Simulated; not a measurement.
# CH5B2NO: a spread of methods and bases, part 2 of 2

Gaussian basis; the settings change from run to run. The steps go on from the part before.

## (7) B2GP-PLYP/def2-SVPD

in.yaml

```yaml
crystal:
  periodic: [false, false, false]
  atoms:
    - {symbol: B, position_ang: [-0.691387, 0.435105, 0.873962]}
    - {symbol: C, position_ang: [-0.149709, -0.362866, -0.314069]}
    - {symbol: N, position_ang: [0.372426, -1.568993, -0.487267]}
    - {symbol: B, position_ang: [0.360309, 1.375691, -0.107214]}
    - {symbol: O, position_ang: [0.204437, 0.568787, -1.250254]}
    - {symbol: H, position_ang: [-1.582656, 1.154032, 0.457223]}
    - {symbol: H, position_ang: [-0.697288, 0.063732, 2.008623]}
    - {symbol: H, position_ang: [0.175701, -2.290585, 0.181890]}
    - {symbol: H, position_ang: [1.016303, -1.755264, -1.238497]}
    - {symbol: H, position_ang: [1.075063, 2.329159, -0.121496]}
basis:
  gaussian: {orbitals: def2-SVPD}
hamiltonian: {xc: {name: B2GP-PLYP}}
output: {forces: true}
```

Run with:

```sh
$ dft run in.yaml --threads 2 --pin off --events-out ev --progress --plain --max-ram 4352MiB
```

Standard output (excerpt; [...] marks lines left out):

```text
Functional definition: B2GP-PLYP
  name "B2GP-PLYP"
  cite "Karton, Tarnopolsky, Lamère, Schatz & Martin, J. Phys. Chem. A 112, 12868 (2008) doi:10.1021/jp801805p"
  cite "Becke, Phys. Rev. A 38, 3098 (1988) doi:10.1103/PhysRevA.38.3098"
  cite "Lee, Yang & Parr, Phys. Rev. B 37, 785 (1988) doi:10.1103/PhysRevB.37.785"
[...]
1410 factors; integrals over basis functions are off by at most 9.0e-4 eV
[...]
mean field -5987.99359904 eV, -220.0547059569 hartree, gradient 8.0e-6 eV, S^2 0.000000; 0 other end points of the search recorded, 0 dependent functions left out
5 core orbitals not correlated: weight in the atoms' cores, before any rotation towards them, 1.000 or more for the frozen orbitals, at most 0.000 for the correlated occupied ones
reference -5987.99372828 eV, -220.0547107063 hartree; 13, 13 occupied and 125, 125 virtual orbitals, 1410 factors
[...]
Atom 0 at    -0.691387     0.435105     0.873962 Å, force    -0.210914    -0.026147     0.186690 eV/Å
Atom 1 at    -0.149709    -0.362866    -0.314069 Å, force    -0.148096    -0.007441    -0.022838 eV/Å
Atom 2 at     0.372426    -1.568993    -0.487267 Å, force     0.074371    -0.193660     0.000182 eV/Å
Atom 3 at     0.360309     1.375691    -0.107214 Å, force     0.209515     0.309050    -0.077728 eV/Å
Atom 4 at     0.204437     0.568787    -1.250254 Å, force    -0.019497     0.076267    -0.164299 eV/Å
Atom 5 at    -1.582656     1.154032     0.457223 Å, force    -0.054038     0.047366    -0.031811 eV/Å
Atom 6 at    -0.697288     0.063732     2.008623 Å, force     0.023838    -0.044264     0.108303 eV/Å
Atom 7 at     0.175701    -2.290585     0.181890 Å, force    -0.015631    -0.158599     0.089138 eV/Å
Atom 8 at     1.016303    -1.755264    -1.238497 Å, force     0.103301    -0.056283    -0.113037 eV/Å
Atom 9 at     1.075063     2.329159    -0.121496 Å, force     0.037151     0.053712     0.025401 eV/Å
Dipole moment:     0.380829    -0.621131    -0.237116 e Å
```

It took 13 s on 2 threads of Intel Xeon 6975P-C, shared host; peak memory 0.54 GiB.

Largest force 0.381 eV/Å, dipole 3.68 D.

## (8) PBE/6-31G

This run has atoms shaken by 0.03 Å, D3(BJ) with three-body dispersion.

in.yaml

```yaml
crystal:
  periodic: [false, false, false]
  atoms:
    - {symbol: B, position_ang: [-0.690943, 0.447624, 0.899620]}
    - {symbol: C, position_ang: [-0.134690, -0.369707, -0.311401]}
    - {symbol: N, position_ang: [0.378015, -1.559540, -0.461994]}
    - {symbol: B, position_ang: [0.351595, 1.292329, -0.074343]}
    - {symbol: O, position_ang: [0.218070, 0.556116, -1.241129]}
    - {symbol: H, position_ang: [-1.561488, 1.102188, 0.432035]}
    - {symbol: H, position_ang: [-0.697182, 0.101070, 2.027094]}
    - {symbol: H, position_ang: [0.160533, -2.252664, 0.149762]}
    - {symbol: H, position_ang: [1.062539, -1.751351, -1.279030]}
    - {symbol: H, position_ang: [1.127231, 2.326205, -0.147749]}
basis:
  gaussian: {orbitals: 6-31G}
hamiltonian: {xc: {name: PBE}, dispersion: d3bjatm}
```

Same command.

Standard output:

```text
Functional definition: PBE
  name "PBE"
  cite "Perdew, Burke & Ernzerhof, Phys. Rev. Lett. 77, 3865 (1996) doi:10.1103/PhysRevLett.77.3865"
  parent pbe
  parameter kappa = 0.804
  parameter beta = 0.06672455060314922
  exchange = pbe_x(kappa = kappa, mu = beta*pi^2/3)
  correlation = pbe_c(beta = beta)
746 factors; integrals over basis functions are off by at most 2.3e-4 eV
mean field evaluation 1: about -5990.7293 eV, gradient 5.4e1 eV
mean field evaluation 2: about -5984.4925 eV, gradient 7.7e1 eV
mean field evaluation 4: about -5997.2786 eV, gradient 5.7e0 eV
mean field evaluation 8: about -5997.3390 eV, gradient 3.4e-1 eV
mean field evaluation 16: about -5997.3394 eV, gradient 3.0e-5 eV
mean field -5997.33935830 eV, -220.3981562750 hartree, gradient 3.0e-5 eV, S^2 0.000000; 0 other end points of the search recorded, 0 dependent functions left out
reference -5997.33938483 eV, -220.3981572498 hartree; 18, 18 occupied and 37, 37 virtual orbitals, 746 factors
Total energy: -5997.51228349 eV, -220.4045111585 hartree
```

It took 0.8 s on 2 threads of Intel Xeon 6975P-C, shared host.

## (9) PBE/6-31G*

Options: charge +1, multiplicity 2, atoms shaken by 0.08 Å, the search for lower states set to light.

in.yaml

```yaml
crystal:
  periodic: [false, false, false]
  atoms:
    - {symbol: B, position_ang: [-0.828066, 0.343648, 0.868213]}
    - {symbol: C, position_ang: [-0.142294, -0.298319, -0.311376]}
    - {symbol: N, position_ang: [0.399185, -1.552402, -0.474844]}
    - {symbol: B, position_ang: [0.340455, 1.522696, -0.233456]}
    - {symbol: O, position_ang: [0.105781, 0.549974, -1.190853]}
    - {symbol: H, position_ang: [-1.574635, 1.183773, 0.463986]}
    - {symbol: H, position_ang: [-0.769411, 0.211087, 2.152862]}
    - {symbol: H, position_ang: [0.390613, -2.328568, 0.206179]}
    - {symbol: H, position_ang: [1.082774, -1.751452, -1.376377]}
    - {symbol: H, position_ang: [1.064585, 2.208840, -0.061159]}
basis:
  gaussian: {orbitals: "6-31G*"}
total_charge: 1
magnetization: {spin_polarized: true, initial_magnetization: 1}
hamiltonian: {xc: {name: PBE}}
scf: {lower_state_search: light}
output: {forces: true}
```

Same command.

Standard output (excerpt; [...] marks lines left out):

```text
Functional definition: PBE
  name "PBE"
  cite "Perdew, Burke & Ernzerhof, Phys. Rev. Lett. 77, 3865 (1996) doi:10.1103/PhysRevLett.77.3865"
  parent pbe
[...]
984 factors; their error is unknown
[...]
mean field -5989.96775916 eV, -220.1272550030 hartree, gradient 1.1e-5 eV, S^2 0.753899; 0 other end points of the search recorded, 0 dependent functions left out
[...]
reference -5989.96778436 eV, -220.1272559293 hartree; 18, 17 occupied and 67, 68 virtual orbitals, 984 factors
Total energy: -5989.96778436 eV, -220.1272559293 hartree
Atom 0 at    -0.828066     0.343648     0.868213 Å, force    -0.224936     0.524732     3.792635 eV/Å
Atom 1 at    -0.142294    -0.298319    -0.311376 Å, force     0.309686    -7.731358     3.624662 eV/Å
Atom 2 at     0.399185    -1.552402    -0.474844 Å, force     1.613864     0.944175    -2.561294 eV/Å
Atom 3 at     0.340455     1.522696    -0.233456 Å, force    -5.874453    -5.571965    -1.038409 eV/Å
Atom 4 at     0.105781     0.549974    -1.190853 Å, force     2.113879     4.706067    -5.329774 eV/Å
Atom 5 at    -1.574635     1.183773     0.463986 Å, force    -0.274125     0.843982    -0.291455 eV/Å
Atom 6 at    -0.769411     0.211087     2.152862 Å, force     0.056588    -0.184551    -1.978936 eV/Å
Atom 7 at     0.390613    -2.328568     0.206179 Å, force    -0.425311     0.587747     0.016416 eV/Å
Atom 8 at     1.082774    -1.751452    -1.376377 Å, force    -2.212977     0.654956     2.575084 eV/Å
Atom 9 at     1.064585     2.208840    -0.061159 Å, force     4.917786     5.226214     1.191071 eV/Å
Dipole moment:     0.343679    -0.209732    -0.015659 e Å
```

Wall time 2 s (2 threads of Intel Xeon 6975P-C, shared host).

Largest force 8.544 eV/Å, ⟨S²⟩ 0.754.

## (10) SVWN5/aug-pcseg-2

This run has atoms shaken by 0.15 Å.

in.yaml

```yaml
crystal:
  periodic: [false, false, false]
  atoms:
    - {symbol: B, position_ang: [-0.556943, 0.515587, 0.573474]}
    - {symbol: C, position_ang: [-0.116636, -0.080455, -0.352476]}
    - {symbol: N, position_ang: [0.119486, -1.665890, -0.655677]}
    - {symbol: B, position_ang: [0.350117, 1.282911, 0.003208]}
    - {symbol: O, position_ang: [0.406887, 0.583817, -1.107865]}
    - {symbol: H, position_ang: [-1.629469, 1.198551, 0.602147]}
    - {symbol: H, position_ang: [-1.040202, 0.306192, 1.790666]}
    - {symbol: H, position_ang: [0.205702, -2.180436, 0.039187]}
    - {symbol: H, position_ang: [0.808280, -1.712946, -1.162938]}
    - {symbol: H, position_ang: [1.315918, 2.065525, -0.292968]}
basis:
  gaussian: {orbitals: aug-pcseg-2}
hamiltonian: {xc: {name: SVWN5}}
output: {forces: true}
```

Same command.

Standard output (excerpt; [...] marks lines left out):

```text
Functional definition: SVWN5
  name "SVWN5"
  cite "Dirac, Proc. Camb. Phil. Soc. 26, 376 (1930) doi:10.1017/S0305004100016108"
  cite "Slater, Phys. Rev. 81, 385 (1951) doi:10.1103/PhysRev.81.385"
  cite "Vosko, Wilk & Nusair, Can. J. Phys. 58, 1200 (1980) doi:10.1139/p80-159"
[...]
1280 factors; their error is unknown
[...]
mean field -5948.01631909 eV, -218.5855680162 hartree, gradient 1.2e-5 eV, S^2 0.000000; 0 other end points of the search recorded, 0 dependent functions left out
[...]
reference -5948.01637986 eV, -218.5855702496 hartree; 18, 18 occupied and 327, 327 virtual orbitals, 1280 factors
Total energy: -5948.01637986 eV, -218.5855702496 hartree
Atom 0 at    -0.556943     0.515587     0.573474 Å, force   -18.883490     3.947529    24.664031 eV/Å
Atom 1 at    -0.116636    -0.080455    -0.352476 Å, force     0.184215   -25.487884    -6.563508 eV/Å
Atom 2 at     0.119486    -1.665890    -0.655677 Å, force   -10.269482    10.362871    -0.479274 eV/Å
Atom 3 at     0.350117     1.282911     0.003208 Å, force    10.750786    12.899597    -2.011035 eV/Å
Atom 4 at     0.406887     0.583817    -1.107865 Å, force     6.495747     5.663173   -16.457747 eV/Å
Atom 5 at    -1.629469     1.198551     0.602147 Å, force     1.285514    -0.266266    -0.776895 eV/Å
Atom 6 at    -1.040202     0.306192     1.790666 Å, force     1.161846    -0.369438    -1.541613 eV/Å
Atom 7 at     0.205702    -2.180436     0.039187 Å, force     0.483457    -6.065272     8.759228 eV/Å
Atom 8 at     0.808280    -1.712946    -1.162938 Å, force     9.559528    -0.628874    -7.439172 eV/Å
Atom 9 at     1.315918     2.065525    -0.292968 Å, force    -0.768121    -0.055437     1.845984 eV/Å
Dipole moment:     0.138986    -0.075780    -0.003253 e Å
```

It took 5.5 s on 2 threads of Intel Xeon 6975P-C, shared host.

Largest force 31.313 eV/Å, dipole 0.76 D.

## (11) The runs in one table

| level | charge | multiplicity | geometry | functions | energy (eV) | time |
| --- | --- | --- | --- | --- | --- | --- |
| RPA/def2-SVPD | -1 | 2 | relaxed | 143 | -5986.967 | 38 s |
| B3LYP/aug-cc-pVTZ | 0 | 3 | relaxed | 345 | -6006.429 | 35 s |
| BHLYP/cc-pVTZ | 0 | 1 | relaxed | 220 | -6006.319 | 18 s |
| PBEsol/6-31G | 0 | 1 | relaxed | 55 | -5973.789 | 0.75 s |
| B2GP-PLYP/aug-cc-pVDZ | 0 | 1 | scaled | 160 | -5991.392 | 6.5 s |
| B2GP-PLYP/def2-SVPD | 0 | 1 | relaxed | 143 | -5995.848 | 13 s |
| PBE/6-31G | 0 | 1 | shaken | 55 | -5997.512 | 0.8 s |
| PBE/6-31G* | 1 | 2 | shaken | 85 | -5989.968 | 2 s |
| SVWN5/aug-pcseg-2 | 0 | 1 | shaken | 345 | -5948.016 | 5.5 s |

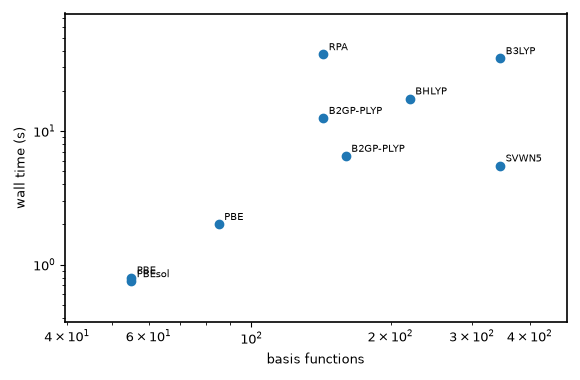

Wall time against the number of basis functions (shared host).

## (12) Results

The summary covers parts 1 to 2.

| quantity | value |
| --- | --- |
| runs | 9 |
| quickest | PBEsol/6-31G, 0.75 s |
| slowest | RPA/def2-SVPD, 38 s |
| spread of total energies, same state and geometry | 32.5 eV |

RPA/def2-SVPD took 50 times as long as PBEsol/6-31G. The jobs differ in tasks and options as well as level. Total energies at one charge and spin differ by 33 eV between levels, so only differences within one level mean anything. At the PBE0-D4/def2-TZVP geometry and in the same state, runs without warnings or point charges leave forces up to 0.38 eV/Å (B2GP-PLYP/def2-SVPD), against 31.3 eV/Å where the atoms were moved.
